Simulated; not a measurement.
System: YCuP$_{2}$.

Space group Cmme; not relaxed (largest force 0.7 eV/Å); the calculation finds a residual pressure of about −2 GPa at this fixed cell.

Input

```
crystal:
  lattice:
    - [2.64459, -2.673135, 0.0]
    - [2.64459, 2.673135, 0.0]
    - [0.0, 0.0, 9.69225]
  atoms:
    - { symbol: "Y", position: [0.75, 0.25, 0.23416] }
    - { symbol: "Y", position: [0.25, 0.75, 0.76584] }
    - { symbol: Cu, position: [0.25, 0.25, 0.5] }
    - { symbol: Cu, position: [0.75, 0.75, 0.5] }
    - { symbol: P, position: [0.25, 0.25, 0.0] }
    - { symbol: P, position: [0.75, 0.75, 0.0] }
    - { symbol: P, position: [0.75, 0.25, 0.6586] }
    - { symbol: P, position: [0.25, 0.75, 0.3414] }
basis:
  ecutwfc: 500
  fft_grid_basis: typed
kpoints:
  mp_grid: { grid: [10, 10, 4] }
hamiltonian:
  xc: r2scan
  pseudopotentials: { kind: paw }
scf:
  occupations: { method: gaussian, width: 0.05 }
output:
  forces: true
  stress: true
  eigenvalues: true
  bader: true
  write_density: true
  volumetric_format: npy
  elf: true
```

Launched as:

```sh
dft run input.yaml --threads 2 --pin off --max-ram 4096MiB --backend cpu --events-out ev --progress --plain --runs-dir out
```

The picture shows the conventional cell (a = 5.29 Å, b = 5.35 Å, c = 9.69 Å, α = 90.00°, β = 90.00°, γ = 90.00°).

Level of theory: DFT r2SCAN, scalar-relativistic, plane waves, PAW.

**Predict the deformation density (crystal less neutral atoms): where will charge gather?**

Cu–P (2.43 Å): Δρ is +0.06 e/Å³ at the midpoint.
Cu–Cu (2.64 Å): Δρ is +0.02 e/Å³ at the midpoint.
P–P (2.64 Å): Δρ is +0.05 e/Å³ at the midpoint.
P–Y (2.84 Å): Δρ is +0.03 e/Å³ at the midpoint.
Over the whole cell, outside the masked cores, the largest gain, 0.1 e/Å³, lies 0.9 Å from a phosphorus nucleus, and the largest loss lies at the edge of the masked core of P.
In all about 0.21 e an atom is rearranged against the free atoms.
Bader charges: Y +1.79, Cu +0.17 and P −1.27 to −0.69 e.

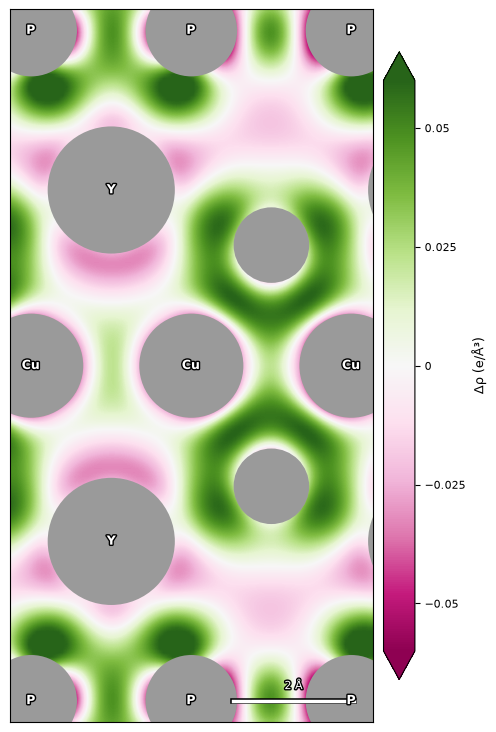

Computed deformation density: a map on the (011) plane of the conventional cell, with grey discs over the atomic cores.

Cores are masked to 1.0 Å (Y), 0.9 Å (Cu) and 0.8 Å (P).

Core electrons are frozen (PAW), so the fields are smoothed inside the atomic spheres.

Run time: 2.4 min on 2 threads of Arm Neoverse N1, with other jobs on the host, peak memory 1 GiB.
